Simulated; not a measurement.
# Al_i (4-fold void) in AlN (F-43m), charge 0, part 2 of 2

Aim: the structure, spin and electronic states of Al_i (4-fold void) in AlN (F-43m) with charge 0. The model is a cell of 54 host atoms with 1 Al put in.

Plane-wave PAW DFT, r2SCAN; relaxation and single points of a defect supercell.

So far: Starting point; Geometry, r2SCAN.

### 2. Geometry, r2SCAN (continued)

Level of this step: plane-wave PAW DFT, r2SCAN; relaxation of all atoms of a defect supercell; PAW set soft_1.

Relaxation path:

```tsv
step	energy less that of the first step (eV)	largest force component (eV/Å)
1	0.0000	8.3814
2	-6.2716	3.2259
3	-8.0766	1.5794
4	-8.9328	1.2671
5	-9.5341	1.5817
6	-9.8754	0.9133
7	-10.3275	0.5341
8	-10.4398	0.5742
9	-10.3850	0.7941
10	-10.5215	0.3187
11	-10.5379	0.1968
12	-10.5469	0.1036
13	-10.5495	0.0654
14	-10.5515	0.0505
15	-10.5525	0.0233
16	-10.5528	0.0154
```

Relaxation step 9 was tried and not accepted.

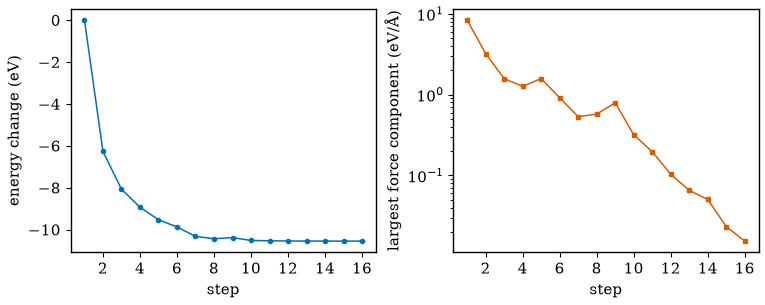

Energy and largest force along the relaxation.

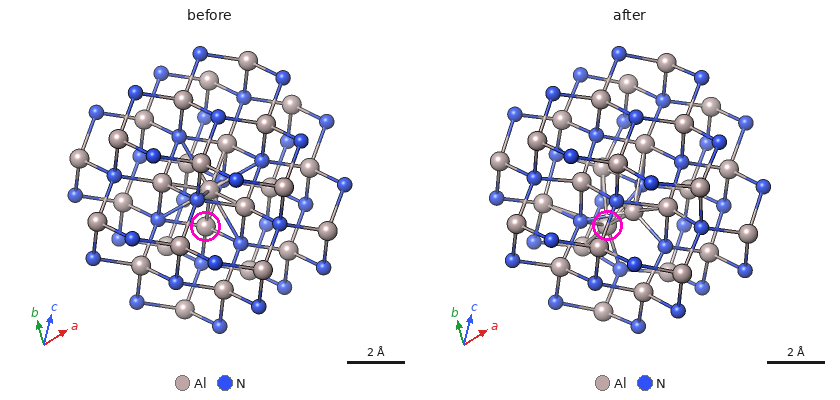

Before and after: the atoms that start within 5 Å of the centre. Al19, which moves most, is ringed if it is among them.

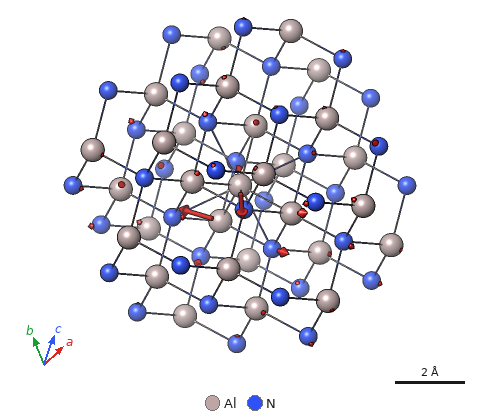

Displacements in the relaxation from the typed sites near the centre, exaggerated, the mean shift taken out; the longest in the cell stands for 1.04 Å.

The atoms that moved most (Å, from the sites as typed, ahead of the random displacement, the mean shift of all atoms taken out):

```tsv
atom	dx	dy	dz	length
Al19	0.371	-0.687	0.687	1.040
Al55	-0.689	-0.259	0.242	0.775
N32	-0.126	0.228	-0.229	0.347
Al33	-0.020	0.222	-0.220	0.313
N24	-0.134	-0.113	0.114	0.209
N20	-0.087	0.006	-0.134	0.160
Al25	-0.004	-0.158	-0.022	0.160
Al7	-0.002	0.020	0.157	0.158
```

The largest force component ends at 0.0154 eV/Å, within the tolerance of 0.02 eV/Å. The energy fell by 10.55 eV, counted from the randomly displaced start.

Neighbours of Al55 at the end:

```tsv
atom	distance (Å)
N32	1.757
N2	1.921
N20	1.924
Al19	2.162
Al33	2.252
Al3	2.421
Al21	2.423
N16	2.582
N34	2.606
```

### 3. Single point

The relaxed structure is kept and the sampling changed to a 2×2×2 shifted mesh. This run also reports how far each state near the gap is spread, and the spin density at the nuclei.

The sampling is now a 2×2×2 shifted mesh.

Contents of q0_M1.point/input.yaml:

```yaml
crystal:
  checkpoint: "../q0_M1.relax.run"
  host: checkpoint
basis:
  ecutwfc: 500
  xc_grid: 2
hamiltonian:
  xc: r2scan
  pseudopotentials: { kind: paw, paw: { folder: soft_1 } }
kpoints:
  mp_grid: { grid: [2, 2, 2], shift: [0.5, 0.5, 0.5] }
magnetization:
  spin_polarized: true
  initial_magnetization: 1
  spin_locking: { lock_magnetization: hard }
scf:
  occupations: { method: fermi_dirac, width: 0.01 }
  max_iter: 100
output:
  forces: true
  eigenvalues: true
  charged_corrections:
    epsilon: 4.64
    static_epsilon: 8.51
    defect_position: [0.25, 0.916667, 0.25]
  eigenstates: { localisation: true }
  populations: true
  efg: {}
checkpoint:
  read: "../q0_M1.relax.run"
  write: "../q0_M1.point.run"
  compress: false
  write_wavefunctions: false
  write_every: 100000
```

Command:

```
> dft run input.yaml --threads 4 --pin off --max-ram 7536MiB --backend cpu --events-out ev --progress --plain --runs-dir out
```

Numbers of over 12 decimals in the logs are rounded to 6 here.

Output:

```text
[...]
crystal.checkpoint: the structure is that of <dir>, a `relax` run, at its step 16: its result, under r2scan at a charge of 0 e; 55 atoms read, 0 with a starting moment; crystal.structure_sha256 for this input is
[...]
Crystal: 55 atoms, lattice volume = 563.102 Å³
Basis set: ecut = 500 eV, 14331 PW (Γ), exchange–correlation on 144×144×144 points (8 copies of the dense FFT grid, shifted against one another)
Bands: 165, of which v1, the nominal top of the filled ones, is band 110 counted from 1 (109 counted from 0)
Symmetry: 1 space group operations
[...]
k-points: 4 of 8 (time reversal used)
[...]
Stability of the state it starts from, as read at its close in the collinear treatment: not read, because the mixer in use, unlike msr1, does not test its closes by its own steps (another_mixer); its run was given moments
Starting moments: Σ|m| = 1 μB on 55 of 55 sites; this step starts from the density that it was given
[...]
SCF iter  11: F=-25597.177256 eV  HF=-25597.177256 eV  |F-HF|=1.31e-9  |Δ(HF+E_count)|=   4.45e-9  Δρ=5.22e-7 (↑5.22e-7 ↓5.20e-7)  dr2=4.01e-9  dr2_τ=4.51e-11  dr2_m=1.33e-10  M=1.000 μB ∫|m|=1.090 μB  ethr=7.13e-12  ⟨swp⟩=2.2  Hψ=2230  notcnv=0
SCF 1 converged in 11 iterations: F = -25597.177256 eV  dr2 = 4.01e-9
[...]
this state was not tested for a lower state beside it, because the mixer in use, unlike msr1, does not test its closes by its own steps (another_mixer; see scf.mixing.algorithm and scf.lower_state_search)
SCF converged after 11 iterations
Magnetization: 1.0000 μB (110.0000 up, 109.0000 down)
Absolute magnetization: 1.0961 μB (∫|ρ↑−ρ↓|, with the PAW one-centre terms)
[...]
Per-site moments (μB) at R_I (Å): [(0.00144316, 0.771784), (0.021932, 0.789185), (0.00717275, 0.761115), [... 52 left out ...]
Free energy (F): -25597.177256 eV
[...]
Internal energy: -25597.177256 eV  (E = F + TS)
E sigma→0 (E₀):  -25597.177256 eV
Fermi energy:    11.024692 (↑ 11.107757, ↓ 10.832307) eV
[...]
--- Forces (eV/Å), atoms counted from 1 ---
  atom   1  Al     0.03606787     0.01879699     0.02413694
  atom   2  N     -0.01207132    -0.16931092    -0.07905240
  atom   3  Al     0.12235356    -0.04820813    -0.02136014
  atom   4  N     -0.06508599    -0.00140074     0.00321138
  [... 11 atoms left out ...]
  atom  16  N     -0.03868409    -0.01052848     0.02066414
  [... 3 atoms left out ...]
  atom  20  N      0.21182914     0.08530774     0.15244435
  atom  21  Al     0.10685966     0.07396808     0.08888759
  [... 10 atoms left out ...]
  atom  32  N     -0.06642876    -0.05729932     0.00808033
  atom  33  Al     0.06730358     0.11676584    -0.07367888
  atom  34  N     -0.01354055    -0.11427783    -0.00199900
  [... 20 atoms left out ...]
  atom  55  Al    -0.07871127    -0.00256047    -0.01190650
  max |Σ_I F_I| component: 1.29e-2 eV/Å
--- PAW observables at the nuclei: V_zz in 10²¹ V/m², potentials from the cell's mean, atoms counted from 1 ---
  [... 2 lines on atoms farther from the defect left out ...]
  atom   2  N  V_zz =    -1.621604   η = 0.6751   by run symmetry: allowed
            electrostatic potential = -516.013092 V   contact ρ = 1411.809120 e/Å³   contact ρ_s (e/Å³): all electrons +0.300146, valence +0.318852
  atom   3  Al V_zz =    +2.699770   η = 0.7952   by run symmetry: allowed
[...]
atom   4  N  V_zz =    -0.168228   η = 0.3218   by run symmetry: allowed
[...]
atom  16  N  V_zz =    +0.819188   η = 0.0661   by run symmetry: allowed
[...]
atom  20  N  V_zz =    -1.615408   η = 0.6882   by run symmetry: allowed
[...]
atom  21  Al V_zz =    +2.729028   η = 0.7269   by run symmetry: allowed
[...]
atom  32  N  V_zz =    +1.444006   η = 0.8396   by run symmetry: allowed
[...]
atom  33  Al V_zz =    -3.781687   η = 0.2531   by run symmetry: allowed
[...]
atom  34  N  V_zz =    +0.832980   η = 0.0571   by run symmetry: allowed
[...]
atom  55  Al V_zz =    -4.297878   η = 0.8174   by run symmetry: allowed
[...]
--- Band table (eV; the first three rows and the last of 8) ---
[...]
[... further k-points left out ...]
--- Löwdin populations: 55 sites ---
  site symbol       q [e]    m [muB]
     0     Al      1.8854     0.0097
     1      N      5.9952     0.0274
     2     Al      1.9303     0.0489
     3      N      6.0387     0.0385
  [... 11 atoms left out ...]
    15      N      6.0181     0.0692
  [... 3 atoms left out ...]
    19      N      5.9956     0.0290
    20     Al      1.9331     0.0528
  [... 10 atoms left out ...]
    31      N      6.0480     0.0097
    32     Al      1.9133     0.0174
    33      N      6.0196     0.0683
  [... 20 atoms left out ...]
    54     Al      2.1510     0.3656
  spilling = 0.009007 (of n_electrons = 219.000000)
```

Elapsed: 93 s, on 4 threads of Arm Neoverse V2, shared host; peak memory 2.9 GiB; 6 min of CPU time.

Under r2SCAN at a 2×2×2 shifted mesh the largest force component on this structure is 0.21 eV/Å, so it isn't at rest in these settings.

From eigenstates.tsv, first k-point; energies on the run's zero. The participation number counts the atoms that a state is spread over, of 55; bands count from 0.

```tsv
spin	band	energy (eV)	occupation	participation	largest share on	share
down	103	6.598	1.00	26.2	N46	0.07
down	104	6.645	1.00	26.6	N46	0.08
down	105	6.787	1.00	24.9	N10	0.07
down	106	6.855	1.00	26.1	N26	0.08
down	107	7.062	1.00	9.5	N28	0.20
down	108	10.073	1.00	10.4	Al19	0.24
down	109	11.712	0.00	21.0	Al55	0.17
down	110	11.959	0.00	38.9	Al33	0.07
down	111	12.064	0.00	49.0	N32	0.04
down	112	12.295	0.00	44.6	Al19	0.04
down	113	12.510	0.00	44.8	Al55	0.06
up	104	6.632	1.00	25.7	N46	0.08
up	105	6.776	1.00	24.3	N10	0.07
up	106	6.845	1.00	25.1	N26	0.09
up	107	7.050	1.00	9.3	N24	0.20
up	108	9.793	1.00	15.9	Al19	0.16
up	109	10.459	1.00	16.2	Al55	0.17
up	110	11.928	0.00	38.0	Al33	0.07
up	111	12.026	0.00	47.8	Al55	0.04
up	112	12.243	0.00	45.4	Al3	0.04
up	113	12.360	0.00	47.1	Al7	0.04
up	114	12.809	0.00	47.7	Al33	0.04
```

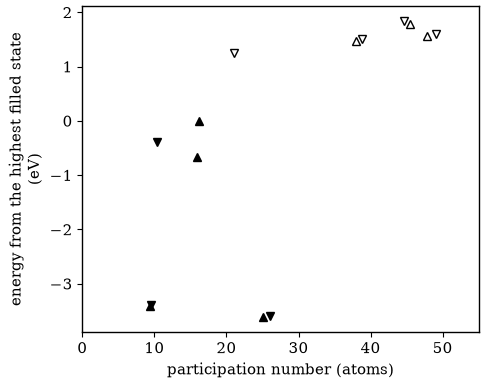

States next to the filling edge at the first k-point: energy against spread. Filled marks are occupied, open marks empty; triangles up and down are the spins.

Under r2SCAN at the first k-point of a 2×2×2 shifted mesh, the highest filled state is spin up, spread over 16 of 55 atoms, and the lowest empty one, 1.25 eV above it, is spin down, spread over 21 of 55 atoms.

Valence electrons by atom (Löwdin), nearest atoms first, with the excess over far atoms of the same element, which can also hold differences between inequivalent host sites (the log counts sites from 0):

```tsv
atom	distance from the centre (Å)	electrons	excess
Al55	0.78	2.151	0.263
Al21	1.89	1.933	0.045
Al3	1.91	1.930	0.042
N20	2.05	5.996	-0.055
N2	2.06	5.995	-0.055
Al33	2.16	1.913	0.025
N16	2.23	6.018	-0.032
N34	2.24	6.020	-0.031
```

The largest moments in the atoms' spheres: Al55 0.06, N16 0.06, N34 0.06, N4 0.03, N20 0.02, N2 0.02 μB.

Isotropic hyperfine couplings from the contact spin densities (Fermi contact term with core polarisation, no dipolar part), the largest:

```tsv
atom	isotope	distance from the centre (Å)	contact spin density (e/Å³)	A (MHz)
Al55	27Al	0.78	4.46	771.2
Al19	27Al	2.62	0.341	58.9
N16	14N	2.23	0.547	26.2
N34	14N	2.24	0.536	25.7
N4	14N	2.31	0.437	20.9
N20	14N	2.05	0.319	15.3
N2	14N	2.06	0.300	14.4
Al5	27Al	3.71	0.0483	8.3
Al37	27Al	3.59	0.0482	8.3
Al1	27Al	3.60	0.0441	7.6
```

From the caveats of place-levels on the r2SCAN run of this state at a 2×2×2 shifted mesh, each cut to its opening words:

- charge 0 (1 μB): its alignment with the host at atomic sites is doubtful: the mean over the far sites moves by -0.0849 eV from their farther parts to their nearer, more than [...]
- charge 0 (1 μB): its sublattices stand up to 0.0045 Å off the host's, which by the two runs' forces adds about -0.01 eV to its energy against the host's, and moves the band [...]
- charge 0 (1 μB): flagged: stability check not made

### 4. What came out

```json
{"charge": "0", "total moment": "1.00 μB, locked in the input", "energy gained in the first finished relaxation of this state as set up": "10.55 eV, from the start as set up", "largest displacement from the places given at the start": "1.04 Å", "neighbours of Al55": "N 1.76, N 1.92, N 1.92, Al 2.16, Al 2.25, Al 2.42, Al 2.42 Å", "highest filled state at the first k-point": "spin up, spread over 16 of 55 atoms", "lowest empty state at the first k-point": "1.25 eV above it, spin down, spread over 21 of 55 atoms"}
```

What this shows: At charge 0 the cell relaxes by 10.55 eV from its start (a figure that depends in part on that start) in its first finished relaxation; after the last one (r2SCAN) atoms stand up to 1.04 Å from the places given at the start; at the first k-point the highest filled state is spread over 16 of 55 atoms and the lowest empty one lies 1.25 eV above it. place-levels (r2SCAN) holds charge 0 at 1 μB, and puts (+1/0) at 2.42 eV (no change of the lowest state) above the valence top, with a gap of 3.92 eV. The energy fell by 10.553 eV from the randomly displaced start; against the sites as typed, Al19 ends farthest off, by 1.04 Å, once the mean shift is taken out. Al55 ends 0.78 Å from where it was put, so the defect's name tells the start alone. Keep in mind: r2SCAN makes the gap too small and tends to spread out bound carriers; force components of up to 0.21 eV/Å remain in a run at the final settings.

[Logs are printed without paths, hosts, clocks, repeated set-up lines and the standing remarks that a program may print on its own settings, such as how far it seeks lower states.]

[Hosts, paths, dates, database ids (printed as entryN), source tags and the programs' standing remarks are cut or masked in the printed files.]

[A defect's name tells the site on which it was built; relaxed atoms can leave that site.]

[For some hosts the program warned that the k-mesh of the response run may be too coarse for force constants and the static dielectric constant; such warnings are not shown here.]
